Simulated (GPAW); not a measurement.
**SnO2 (Cassiterite): what the settings do to the optical spectrum**

Aim: to see which settings the spectrum of SnO2 (Cassiterite) depends on, and what each costs.

Calculated with GPAW 26.7.0; DFT, PBE, plane-wave PAW (GPAW data sets), scalar-relativistic, RPA, optical limit.

### 1. The starting structure

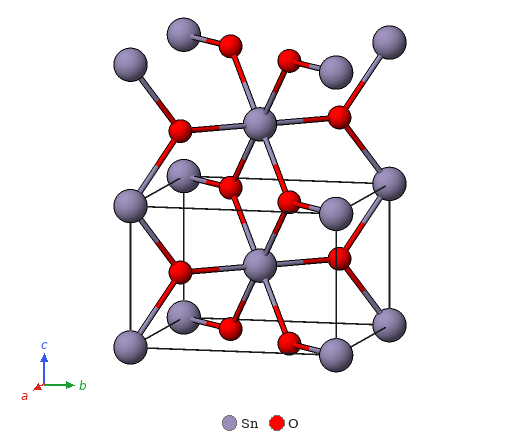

The cell as given, slightly off an axis (tin purple, oxygen red). 1×1×2 cells are drawn. Some periodic images of atoms are drawn too.

As a file:

```xyz
6
Lattice="4.7380 0.0000 0.0000 0.0000 4.7380 0.0000 0.0000 0.0000 3.1865" Properties=species:S:1:pos:R:3 pbc="T T T"
Sn    2.3690    2.3690    1.5933
Sn    0.0000    0.0000    0.0000
O     3.8240    0.9140    1.5933
O     3.2830    3.2830    0.0000
O     0.9140    3.8240    1.5933
O     1.4550    1.4550    0.0000
```

### 2. Bands for the response

At the fixed density, many empty bands are solved on the mesh of the response, since the spectrum sums over them.

This step: DFT, PBE, plane-wave PAW (GPAW data sets), scalar-relativistic, bands at fixed density (GPAW 26.7.0).

The input, nscf.py:

```python
from ase.dft.bandgap import bandgap
from gpaw import GPAW, FermiDirac

calc = GPAW('gs.gpw').fixed_density(kpts={'size': (7, 7, 10), 'gamma': True}, nbands=72, convergence={'bands': 66},
                                    occupations=FermiDirac(0.001), txt='nscf.txt')
print('gap (eV)', bandgap(calc, output=None)[0])
print('direct gap (eV)', bandgap(calc, direct=True, output=None)[0])
print('top band over the Fermi level (eV)', min(calc.get_eigenvalues(kpt=k)[65] for k in range(len(calc.get_ibz_k_points()))) - calc.get_fermi_level())
calc.write('full.gpw', mode='all')
```

Run with:

```sh
$ OMP_NUM_THREADS=1 python nscf.py
```

Numbers of over 12 decimals in the logs are rounded to 6 here.

Output:

```text
Diagonalizing LCAO Hamiltonian
Converting LCAO to pw mode
convergence criteria:
- Maximum integral of absolute [eigenst]ate change: 4e-08 eV^2 / valence electron
maximum number of iterations: 150

SCF iterations
|iter     |      energy | eigst |  dens |
|iter:   1||             | +3.36 |       |
|iter:   2||             | +2.13 |       |
|iter:   3||             | +1.08 |       |
[...]
|iter:  21||             | -6.96 |       |
|iter:  22||             | -7.27 |       |
|iter:  23||             | -7.54c|       |
SCF steps: 23
  __  _  _
 | _ |_)|_||  |
 |__||  | ||/\| - 26.7.0

Versions:
  Python: 3.12.14
  ASE:    3.29.0
  Numpy:  2.5.5
  Scipy:  1.18.1
  Libxc:  7.0.0

Input parameters:
  mode=PW(ecut=550.0),
  convergence={'bands': 66},
  gpts=array([27, 27, 18]),
  kpts=MonkhorstPack(size=(7, 7, 10), gamma=True),
  maxiter=150,
  nbands=72,
  occupations=Occupations(name='fermi-dirac', width=0.001, fixmagmom=False),
  parallel={},
  xc=XC(name='PBE')

--- standard output ---
gap (eV) 1.292863
direct gap (eV) 1.292863
top band over the Fermi level (eV) 33.416282
```

It took 9.7 min on 1 thread of Arm Neoverse V1, shared host; peak memory 0.48 GiB.

Numbers from this step:

- gap on the k-mesh: 1.293 eV
- direct gap on the mesh: 1.293 eV

### 3. Dielectric function, RPA

Local fields let the induced charge screen the field inside the cell, which as a rule lowers ε, most along directions where the density is uneven.

This step: DFT, PBE, plane-wave PAW (GPAW data sets), scalar-relativistic, RPA, optical limit (GPAW 26.7.0).

The input, df.py:

```python
from gpaw.response.df import DielectricFunction

df = DielectricFunction('full.gpw', frequencies={'type': 'nonlinear', 'domega0': 0.03, 'omega2': 8},
                        ecut=70,
                        eta=0.12,
                        nbands=66,
                        txt='df.txt')
for direction in ['x', 'z']:
    df.get_dielectric_function(xc='RPA', direction=direction, filename=f'df_{direction}.csv')
```

Run with:

```sh
$ OMP_NUM_THREADS=1 python df.py
```

Output:

```text
Using integrator: PointIntegrator
NonLinearFrequencyDescriptor(from 0.000 to 57.539 eV, 483 points)
Nonperiodic BCs:  [False False False]
Using integrator: PointIntegrator
NonLinearFrequencyDescriptor(from 0.000 to 57.539 eV, 483 points)
Nonperiodic BCs:  [False False False]

Calculating chi0 body with:
    Ground state adapter containing:
    Number of spins: 1
    Number of kpoints: 490
    Number of irreducible kpoints: 96
    Number of completely occupied states: 26
    Number of partially occupied states: 26

    Linear response parametrization:
    q_c: [0.0, 0.0, 0.0]
[...]
Calculating chi0 optical extensions with:
    Ground state adapter containing:
    Number of spins: 1
    Number of kpoints: 490
    Number of irreducible kpoints: 96
    Number of completely occupied states: 26
    Number of partially occupied states: 26

    Linear response parametrization:
    Number of frequency points: 483
    Planewave cutoff: 70.0
    Number of bands: 66
    Number of planewaves: 97
    Broadening (eta): 0.12
Integrating chi0 head and wings.

Symmetries of q_c:
    Direct symmetries (Uq -> q): 8
    Indirect symmetries (TUq -> q): 0
In total 8 allowed symmetries.

96 groups of equivalent kpoints. 80.408163% reduction.

Integral kind: spectral function wings
```

The job ended after 67 s (1 thread; peak memory 0.49 GiB).

Read-outs, printed or worked out from the files:

| Property | Result |
| --- | --- |
| electronic dielectric constant ε∞, mean over x, y and z (by symmetry where fewer were run) | 4.228 |

The Im ε has structure finer than the step of the table below, so its rows give means over 0.5 eV, whole bins alone (the curve runs from 0 to 14.0 eV). Peaks (eV: height): E ∥ x 3.06: 1.52, 6.93: 4.03, 9.82: 4.55; E ∥ z 6.71: 3.92, 8.83: 8.16, 9.82: 5.26.

Sum at mesh points, not converged in k; values under the direct gap are tails of Lorentzian lines. The Im ε by photon energy; means over each step:

| photon energy (eV) | E ∥ x | E ∥ z |
| --- | --- | --- |
| 0.5 | 0.0120 | 0.00805 |
| 1.0 | 0.0287 | 0.0172 |
| 1.5 | 0.0713 | 0.0290 |
| 2.0 | 0.399 | 0.0481 |
| 2.5 | 0.732 | 0.0964 |
| 3.0 | 1.13 | 0.419 |
| 3.5 | 1.06 | 0.888 |
| 4.0 | 1.35 | 1.41 |
| 4.5 | 1.25 | 1.68 |
| 5.0 | 1.49 | 1.86 |
| 5.5 | 1.59 | 2.36 |
| 6.0 | 2.48 | 2.34 |
| 6.5 | 3.17 | 3.34 |
| 7.0 | 3.79 | 3.15 |
| 7.5 | 2.90 | 4.03 |
| 8.0 | 2.43 | 5.75 |
| 8.5 | 2.49 | 6.84 |
| 9.0 | 3.14 | 6.97 |
| 9.5 | 3.53 | 4.29 |
| 10.0 | 3.94 | 4.84 |
| 10.5 | 3.06 | 3.75 |
| 11.0 | 2.79 | 2.69 |
| 11.5 | 2.48 | 2.48 |
| 12.0 | 2.23 | 1.68 |
| 12.5 | 2.12 | 1.86 |
| 13.0 | 2.38 | 2.17 |
| 13.5 | 2.71 | 2.52 |

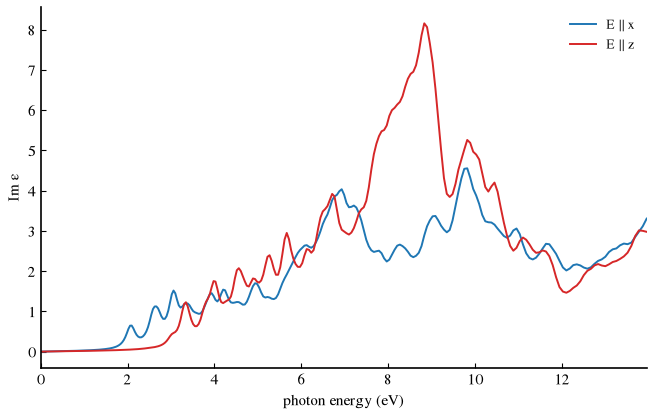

Im ε against photon energy.

### 4. ALDA kernel with scissors of 2 eV

ALDA on top of RPA lets exchange and correlation respond too.

This step: DFT, PBE, plane-wave PAW (GPAW data sets), scalar-relativistic, linear-response TDDFT with the ALDA kernel, optical limit (GPAW 26.7.0).

df.py: that of step 3 with these lines changed.

```diff
@@ -6,4 +6,5 @@
                         nbands=66,
+                        eshift=2,
                         txt='df.txt')
 for direction in ['x', 'z']:
-    df.get_dielectric_function(xc='RPA', direction=direction, filename=f'df_{direction}.csv')
+    df.get_dielectric_function(xc='ALDA', direction=direction, filename=f'df_{direction}.csv')
```

Run with:

```sh
$ OMP_NUM_THREADS=1 python df.py
```

Output:

```text
Using integrator: PointIntegrator
NonLinearFrequencyDescriptor(from 0.000 to 57.539 eV, 483 points)
Nonperiodic BCs:  [False False False]
Using integrator: PointIntegrator
NonLinearFrequencyDescriptor(from 0.000 to 57.539 eV, 483 points)
Nonperiodic BCs:  [False False False]

Calculating chi0 body with:
    Ground state adapter containing:
    Number of spins: 1
    Number of kpoints: 490
    Number of irreducible kpoints: 96
    Number of completely occupied states: 26
    Number of partially occupied states: 26

    Linear response parametrization:
    q_c: [0.0, 0.0, 0.0]
[...]
Calculating chi0 optical extensions with:
    Ground state adapter containing:
    Number of spins: 1
    Number of kpoints: 490
    Number of irreducible kpoints: 96
    Number of completely occupied states: 26
    Number of partially occupied states: 26

    Linear response parametrization:
    Number of frequency points: 483
    Planewave cutoff: 70.0
    Number of bands: 66
    Number of planewaves: 97
    Broadening (eta): 0.12
Integrating chi0 head and wings.

Symmetries of q_c:
    Direct symmetries (Uq -> q): 8
    Indirect symmetries (TUq -> q): 0
In total 8 allowed symmetries.

96 groups of equivalent kpoints. 80.408163% reduction.

Integral kind: spectral function wings
```

Wall time 80 s (1 thread); peak memory 1.1 GiB.

Numbers from this step:

- electronic dielectric constant ε∞, mean over x, y and z (by symmetry where fewer were run): 3.630
- main peak of Im epsilon, first axis: 11.79 eV

The Im ε, E ∥ x has structure finer than the step of the table below, so its rows give means over 1 eV, whole bins alone (the curve runs from 0 to 14.0 eV). Peaks (eV: height): base run 3.1: 1.52, 6.9: 4.03, 9.8: 4.55; ALDA kernel with scissors of 2 eV 5.1: 1.54, 8.9: 4.00, 11.8: 4.73.

The runs together, line E ∥ x. Im ε, E ∥ x against photon energy; means over each step:

| photon energy (eV) | base run | ALDA kernel with scissors of 2 eV |
| --- | --- | --- |
| 1 | 0.0311 | 0.00748 |
| 2 | 0.335 | 0.0178 |
| 3 | 1.10 | 0.0424 |
| 4 | 1.24 | 0.347 |
| 5 | 1.38 | 1.12 |
| 6 | 2.41 | 1.25 |
| 7 | 3.58 | 1.38 |
| 8 | 2.49 | 2.39 |
| 9 | 2.94 | 3.58 |
| 10 | 3.76 | 2.55 |
| 11 | 2.72 | 3.04 |
| 12 | 2.30 | 3.90 |
| 13 | 2.38 | 2.76 |

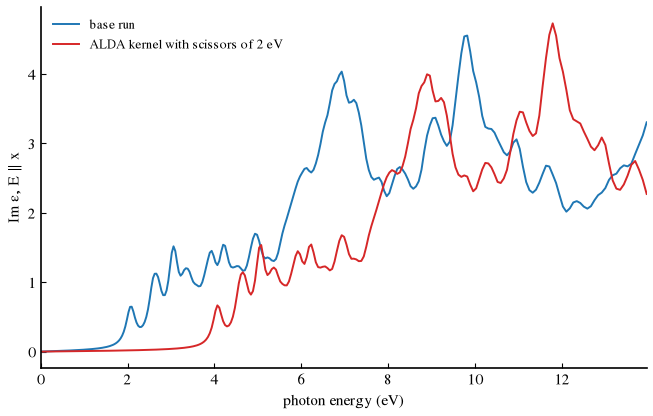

Im ε, E ∥ x, plotted against photon energy.

ε∞ goes from 4.23 to 3.63, at about the same cost with the bands' step included (this step alone took 80 s, against 67 s). Kernel and scissors change together here, so their effects are mixed.

### 5. Summary of results

```json
{
  "electronic dielectric constant ε∞, mean over x, y and z (by symmetry where fewer were run) (RPA)": "4.23"
}
```

**Reading.** ε∞ moves in “ALDA kernel with scissors of 2 eV” (-14 %). On the mesh the gap is 1.29 eV and the least direct gap 1.29 eV. In the base spectrum excitons and phonon-assisted transitions are missing; PBE gaps are as a rule too small, which pulls the onset down and ε∞ up. Spin-orbit coupling is left out although heavy atoms are present. In this version of GPAW the matrix elements of the optical limit are incomplete, which can lower ε − 1 by up to a tenth where first-row anions or d states rule, and shift it by more in d metals. In the base run the sum runs over mesh points 0.20 Å⁻¹ apart with no interpolation, so peaks are partly noise of the mesh; over so small a direct gap single mesh points weigh heavily, so ε∞, n and their changes from run to run can be far off.

[Machine, clock and banner lines and Python warnings are left out of the logs.]

[Logs are printed without paths, hosts, clocks, repeated set-up lines and the standing remarks that a program may print on its own settings, such as how far it seeks lower states.]

[Hosts, paths, dates, database ids (printed as entryN), source tags and the programs' standing remarks are cut or masked in the printed files.]
